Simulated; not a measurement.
# BeBr− (singlet): one geometry, many settings at distance Br1–Be2 = 3.446 Å

What do other methods and options give for BeBr− (singlet) at this geometry, and how long do they take?

Method: the settings change from run to run; program: unnamed code, Gaussian basis.

34 further runs of the same task are left out: 10 for a known fault of the program, 17 that didn't finish, 7 set aside as unsound or not needed.

### 1 The system

The geometry derives from a PBE0/def2-TZVPD stationary point (not a proven minimum). One bond is set to the value named and the two fragments are kept rigid. No spin-orbit coupling is included. The filled d shell of Br may be among the frozen orbitals whatever the setting's name suggests; the logs give the count.

2 atoms, charge -1, spin multiplicity 1.

Atoms are counted from 1 here; the program's logs count them from 0.

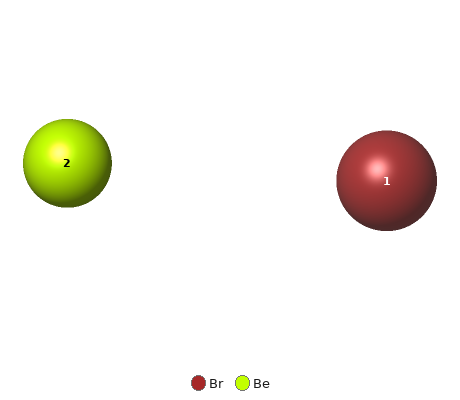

The structure; bromine red, beryllium green; atoms are numbered from 1 in the order of the file.

### 2 HF/aug-cc-pVDZ

in.yaml

```yaml
crystal:
  periodic: [false, false, false]
  atoms:
    - {symbol: Br, position_ang: [0.000000, 0.000000, 0.000000]}
    - {symbol: Be, position_ang: [0.000000, 0.000000, 3.446000]}
basis:
  gaussian: {orbitals: aug-cc-pVDZ}
total_charge: -1
magnetization: {spin_polarized: false}
hamiltonian: {xc: hf, pseudopotentials: {relativity: scalar}}
output: {forces: true, orbitals: {seedname: orbitals}}
```

Run with:

```sh
dft run in.yaml --threads 1 --pin off --events-out ev --progress --plain --max-ram 2393MiB
```

Output:

```text
Functional definition: HF
  name "HF"
  cite "Fock, Z. Phys. 61, 126 (1930) doi:10.1007/BF01340294"
  parent pbe
  exchange = exact_x
  correlation = 0
603 factors; integrals over basis functions are off by at most 5.4e-4 eV
mean field evaluation 1: about -71067.9723 eV, gradient 5.5e0 eV
mean field evaluation 2: about -71067.9810 eV, gradient 5.5e0 eV
mean field evaluation 4: about -71068.0869 eV, gradient 4.5e-1 eV
mean field evaluation 8: about -71068.0898 eV, gradient 1.2e-1 eV
mean field -71068.08995503 eV, -2611.7041341658 hartree, gradient 1.3e-5 eV, S^2 0.000000; 0 other end points of the search recorded, 0 dependent functions left out
the calculation of the forces begins
reference -71068.08995503 eV, -2611.7041341658 hartree; 20, 20 occupied and 39, 39 virtual orbitals, 603 factors
Total energy: -71068.08995503 eV, -2611.7041341658 hartree
Relativity: scalar
Atom 0 at     0.000000     0.000000     0.000000 Å, force     0.000000     0.000000     0.269547 eV/Å
Atom 1 at     0.000000     0.000000     3.446000 Å, force    -0.000000    -0.000000    -0.269547 eV/Å
Dipole moment:     0.000000    -0.000000    -0.364744 e Å
```

It took 2.5 s on 1 thread of Intel Xeon at 2.50GHz, shared host.

### 3 CCSDT/STO-3G

in.yaml

```yaml
crystal:
  periodic: [false, false, false]
  atoms:
    - {symbol: Br, position_ang: [0.000000, 0.000000, 0.000000]}
    - {symbol: Be, position_ang: [0.000000, 0.000000, 3.446000]}
basis:
  gaussian: {orbitals: STO-3G, fitting: {mean_field: def2-universal-jkfit}}
total_charge: -1
magnetization: {spin_polarized: false}
hamiltonian: {xc: {name: B3LYP}}
correlation: {method: ccsdt, electrons: outside_noble_gas}
```

Same command.

Output, shortened:

```text
Functional definition: B3LYP
  name "B3LYP"
  cite "Stephens, Devlin, Chabalowski & Frisch, J. Phys. Chem. 98, 11623 (1994) doi:10.1021/j100096a001"
  cite "Becke, Phys. Rev. A 38, 3098 (1988) doi:10.1103/PhysRevA.38.3098"
  cite "Lee, Yang & Parr, Phys. Rev. B 37, 785 (1988) doi:10.1103/PhysRevB.37.785"
  cite "Vosko, Wilk & Nusair, Can. J. Phys. 58, 1200 (1980) doi:10.1139/p80-159"
[...]
317 factors; integrals over basis functions are off by at most 1.8e-2 eV
[...]
mean field -69671.22661153 eV, -2560.3703531203 hartree, gradient 4.3e-7 eV, S^2 0.000000; 0 other end points of the search recorded, 0 dependent functions left out
15 core orbitals not correlated: weight in the atoms' cores, before any rotation towards them, 1.000 or more for the frozen orbitals, at most 0.000 for the correlated occupied ones
reference -69631.16364868 eV, -2558.8980663910 hartree; 5, 5 occupied and 3, 3 virtual orbitals, 317 factors
second order -0.82016936 eV of doubles, -0.27908792 eV of singles
cycle   1  -1.19953486 eV  change   -1.3e-1 eV  update   1.2e-1
[...]
cycle  16  -1.64092453 eV  change    7.3e-7 eV  update   1.1e-6
Total energy: -69632.80457320 eV, -2558.9583692551 hartree
```

Wall time 1.5 s (1 thread of Intel Xeon at 2.50GHz, shared host).

From the report: correlation -1.6409 eV; T1 0.040; largest double amplitude 0.17. The orbitals are Kohn-Sham ones, so correlation energy and T1 don't compare with those on Hartree-Fock orbitals.

### 4 CCSD(T)/aug-cc-pVDZ

in.yaml

```yaml
crystal:
  periodic: [false, false, false]
  atoms:
    - {symbol: Br, position_ang: [0.000000, 0.000000, 0.000000]}
    - {symbol: Be, position_ang: [0.000000, 0.000000, 3.446000]}
basis:
  gaussian: {orbitals: aug-cc-pVDZ}
total_charge: -1
magnetization: {spin_polarized: false}
hamiltonian: {xc: {name: r2SCAN}}
correlation: {method: ccsd_t, electrons: outside_noble_gas}
output: {forces: true}
```

Same command.

Output, shortened:

```text
Functional definition: r2SCAN
  name "r2SCAN"
  cite "Furness, Kaplan, Ning, Perdew & Sun, J. Phys. Chem. Lett. 11, 8208 (2020) doi:10.1021/acs.jpclett.0c02405"
  cite "Furness, Kaplan, Ning, Perdew & Sun, J. Phys. Chem. Lett. 11, 9248 (2020) doi:10.1021/acs.jpclett.0c03077"
  parent r2scan
[...]
603 factors; integrals over basis functions are off by at most 5.4e-4 eV
[...]
mean field -70446.58956921 eV, -2588.8644162551 hartree, gradient 9.2e-7 eV, S^2 0.000000; 0 other end points of the search recorded, 0 dependent functions left out
15 core orbitals not correlated: weight in the atoms' cores, before any rotation towards them, 1.000 or more for the frozen orbitals, at most 0.000 for the correlated occupied ones
reference -70396.79710488 eV, -2587.0345769414 hartree; 5, 5 occupied and 39, 39 virtual orbitals, 603 factors
second order -4.43047907 eV of doubles, -0.11048229 eV of singles
cycle   1  -4.92456817 eV  change   -3.9e-1 eV  update   8.7e-2
[...]
cycle  12  -5.23244261 eV  change    5.9e-7 eV  update   2.6e-6
perturbative correction -0.12431964 eV, -0.0045686624 hartree
[...]
Total energy: -70402.15386712 eV, -2587.2314343229 hartree
Atom 0 at     0.000000     0.000000     0.000000 Å, force     0.000000     0.000000     0.346898 eV/Å
Atom 1 at     0.000000     0.000000     3.446000 Å, force     0.000000     0.000000    -0.346898 eV/Å
Dipole moment:    -0.000000     0.000000    -0.334387 e Å
```

Wall time 15 s (1 thread of Intel Xeon at 2.50GHz, shared host).

From the report: correlation -5.3568 eV; T1 0.024; largest double amplitude 0.10. The orbitals are Kohn-Sham ones, so correlation energy and T1 don't compare with those on Hartree-Fock orbitals.

### 5 BCCD(T)/def2-SVPD

in.yaml

```yaml
crystal:
  periodic: [false, false, false]
  atoms:
    - {symbol: Br, position_ang: [0.000000, 0.000000, 0.000000]}
    - {symbol: Be, position_ang: [0.000000, 0.000000, 3.446000]}
basis:
  gaussian: {orbitals: def2-SVPD}
total_charge: -1
magnetization: {spin_polarized: true, initial_magnetization: 0}
hamiltonian: {xc: {name: PBE0}}
correlation: {method: bccd_t, electrons: valence}
```

The command is unchanged.

Output, shortened:

```text
Functional definition: PBE0
  name "PBE0"
  cite "Adamo & Barone, J. Chem. Phys. 110, 6158 (1999) doi:10.1063/1.478522"
  cite "Perdew, Burke & Ernzerhof, Phys. Rev. Lett. 77, 3865 (1996) doi:10.1103/PhysRevLett.77.3865"
  parent pbe
[...]
547 factors; integrals over basis functions are off by at most 2.0e-4 eV
[...]
mean field -70430.35776432 eV, -2588.2679084278 hartree, gradient 2.5e-6 eV, S^2 0.000000; 6 other end points of the search recorded, 0 dependent functions left out
9 core orbitals not correlated: weight in the atoms' cores, before any rotation towards them, 1.000 or more for the frozen orbitals, at most 0.000 for the correlated occupied ones
reference -70388.61790737 eV, -2586.7339969771 hartree; 11, 11 occupied and 33, 33 virtual orbitals, 547 factors
second order -7.51646887 eV of doubles, -0.14643600 eV of singles
cycle   1  -7.70151829 eV  change   -4.3e-2 eV  update   9.2e-2
[...]
cycle  10  -8.07896937 eV  change    7.0e-8 eV  update   1.4e-5
perturbative correction -0.17932179 eV, -0.0065899541 hartree
Total energy: -70396.87619853 eV, -2587.0374835795 hartree
```

Wall time 14 s (1 thread of Intel Xeon at 2.50GHz, shared host).

From the report: ⟨S²⟩ of the determinant 0.000 (pure singlet: 0.00); correlation -8.2583 eV; largest double amplitude 0.08.

### 6 CCSDT(Q) on RHF/6-31G

in.yaml

```yaml
crystal:
  periodic: [false, false, false]
  atoms:
    - {symbol: Br, position_ang: [0.000000, 0.000000, 0.000000]}
    - {symbol: Be, position_ang: [0.000000, 0.000000, 3.446000]}
basis:
  gaussian: {orbitals: 6-31G}
total_charge: -1
magnetization: {spin_polarized: false}
correlation: {method: ccsdt_q, electrons: valence, diis_vectors: 12}
```

Launched as before.

Output:

```text
Functional definition: HF
  name "HF"
  cite "Fock, Z. Phys. 61, 126 (1930) doi:10.1007/BF01340294"
  parent pbe
  exchange = exact_x
  correlation = 0
609 factors; integrals over basis functions are off by at most 9.4e-8 eV
mean field evaluation 1: about -70387.5887 eV, gradient 6.8e0 eV
mean field evaluation 2: about -70387.6461 eV, gradient 6.8e0 eV
mean field evaluation 4: about -70387.7295 eV, gradient 4.4e-1 eV
mean field evaluation 8: about -70387.7329 eV, gradient 1.0e-1 eV
mean field evaluation 16: about -70387.7330 eV, gradient 2.4e-6 eV
mean field -70387.73298406 eV, -2586.7014766450 hartree, gradient 2.4e-6 eV, S^2 0.000000; 0 other end points of the search recorded, 0 dependent functions left out; unrestricted orbitals would lower it
9 core orbitals not correlated: weight in the atoms' cores, before any rotation towards them, 1.000 or more for the frozen orbitals, at most 0.000 for the correlated occupied ones
reference -70387.73298406 eV, -2586.7014766450 hartree; 11, 11 occupied and 18, 18 virtual orbitals, 609 factors
second order -5.33737204 eV of doubles, -0.00000000 eV of singles
cycle   1  -5.45781544 eV  change   -1.2e-1 eV  update   8.8e-2
cycle   2  -5.83279589 eV  change   -3.7e-1 eV  update   4.5e-2
cycle   3  -5.86070148 eV  change   -2.8e-2 eV  update   1.8e-2
cycle   4  -5.84420261 eV  change    1.6e-2 eV  update   5.8e-3
cycle   5  -5.84695354 eV  change   -2.8e-3 eV  update   2.8e-3
cycle   6  -5.84948512 eV  change   -2.5e-3 eV  update   8.5e-4
cycle   7  -5.84968842 eV  change   -2.0e-4 eV  update   4.3e-4
cycle   8  -5.84920696 eV  change    4.8e-4 eV  update   1.1e-4
cycle   9  -5.84917063 eV  change    3.6e-5 eV  update   6.2e-5
cycle  10  -5.84923261 eV  change   -6.2e-5 eV  update   2.7e-5
cycle  11  -5.84924195 eV  change   -9.3e-6 eV  update   8.0e-6
cycle  12  -5.84923640 eV  change    5.6e-6 eV  update   2.9e-6
cycle  13  -5.84923609 eV  change    3.1e-7 eV  update   1.4e-6
perturbative correction -0.00047164 eV, -0.0000173326 hartree
Total energy: -70393.58269179 eV, -2586.9164494391 hartree
```

It took 18 s on 1 thread of Intel Xeon at 2.50GHz, shared host.

From the report: correlation -5.8497 eV; T1 0.008; largest double amplitude 0.10.

### 7 CASSCF(4,8)/def2-mTZVP

in.yaml

```yaml
crystal:
  periodic: [false, false, false]
  atoms:
    - {symbol: Br, position_ang: [0.000000, 0.000000, 0.000000]}
    - {symbol: Be, position_ang: [0.000000, 0.000000, 3.446000]}
basis:
  gaussian: {orbitals: def2-mTZVP}
total_charge: -1
correlation: {active_space: {window: {electrons: 4, orbitals: 8}}}
```

The command is unchanged.

Output:

```text
Functional definition: HF
  name "HF"
  cite "Fock, Z. Phys. 61, 126 (1930) doi:10.1007/BF01340294"
  parent pbe
  exchange = exact_x
  correlation = 0
465 factors; integrals over basis functions are off by at most 1.8e-4 eV
mean field evaluation 1: about -70397.4868 eV, gradient 7.9e0 eV
mean field evaluation 2: about -70397.5197 eV, gradient 7.9e0 eV
mean field evaluation 4: about -70397.6287 eV, gradient 4.7e-1 eV
mean field evaluation 8: about -70397.6331 eV, gradient 8.7e-3 eV
mean field -70397.63310848 eV, -2587.0652995069 hartree, gradient 3.0e-6 eV, S^2 0.000000; 0 other end points of the search recorded, 0 dependent functions left out
reference -70397.63310848 eV, -2587.0652995069 hartree; 20, 20 occupied and 27, 27 virtual orbitals, 465 factors
state -70399.01022373 eV, -2587.1159075591 hartree
the orbitals are reached from a further start. From the first start the search ends at -70398.85430663 eV, -2587.1101777112 hartree
Total energy: -70399.01022373 eV, -2587.1159075591 hartree
```

Run time: 34 s. Hardware: 1 thread of Intel Xeon at 2.50GHz, shared host.

From the report: 784 determinants; active occupations 1.99, 1.82, 0.07, 0.07, 0.04, 0.01, 0.01, 0.00.

### 8 All runs side by side

```tsv
level	correlated	functions	energy (eV)	time
HF/aug-cc-pVDZ (relativity set)		59	-71068.0900	2.5 s
CCSDT/STO-3G (on B3LYP orbitals)	outside noble gas	23	-69632.8046	1.5 s
CCSD(T)/aug-cc-pVDZ (on r2SCAN orbitals)	outside noble gas	59	-70402.1539	15 s
BCCD(T)/def2-SVPD (on PBE0 orbitals)	valence	53	-70396.8762	14 s
CCSDT(Q) on RHF/6-31G	valence	38	-70393.5827	18 s
CASSCF(4,8)/def2-mTZVP		47	-70399.0102	34 s
```

### 9 Results

```
quantity                                    value
    runs                                        6
quickest  CCSDT/STO-3G (on B3LYP orbitals), 1.5 s
 slowest             CASSCF(4,8)/def2-mTZVP, 34 s
```

Total energies in different bases, with other cores or another treatment of relativity can't be set against each other. CASSCF(4,8)/def2-mTZVP took 22 times as long as CCSDT/STO-3G (on B3LYP orbitals); the jobs differ in more than the method.
